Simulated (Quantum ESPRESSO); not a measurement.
# Atoms in SrNbO₃

SrNbO₃ in the cubic space group Pm3̄m; a = 4.062 Å. Cell and atoms were relaxed with PBE in Quantum ESPRESSO.

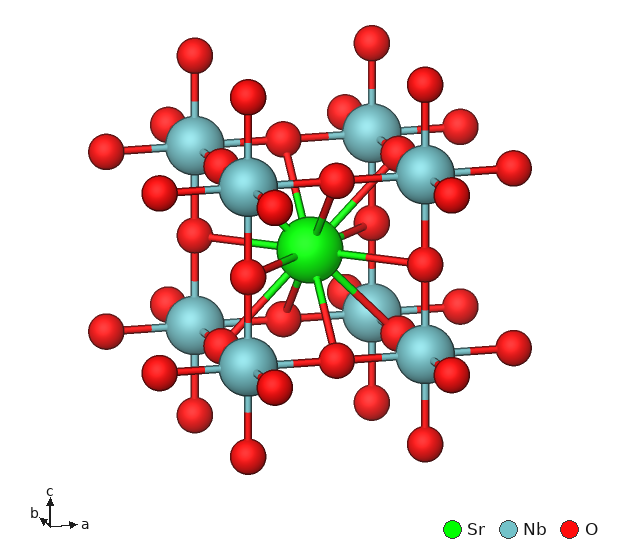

Atoms beyond the cell are drawn where they complete the neighbours of those inside.

Around each Sr lie twelve O, at the corners of a regular cuboctahedron, 2.87 Å away. Around each Nb lie six O, at the corners of a regular octahedron, 2.03 Å away. The SrO₁₂ cuboctahedra share faces and corners with one another. The NbO₆ octahedra share corners with one another. Each O is bound to two Nb and four Sr. Taken together, the bonds run through the whole crystal in three dimensions.

With 1 formula unit in a cell of 67.0 Å³ the density is 5.66 g/cm³.

The run (Quantum ESPRESSO's pw.x, cell relaxation, PBE, SrNbO3, 5 atoms, k-mesh 6×6×6, cutoff 884.4 eV) took 55 s on 4 MPI ranks of Arm Neoverse V2, shared host.

[This study's Quantum ESPRESSO runs used version 7.5.]
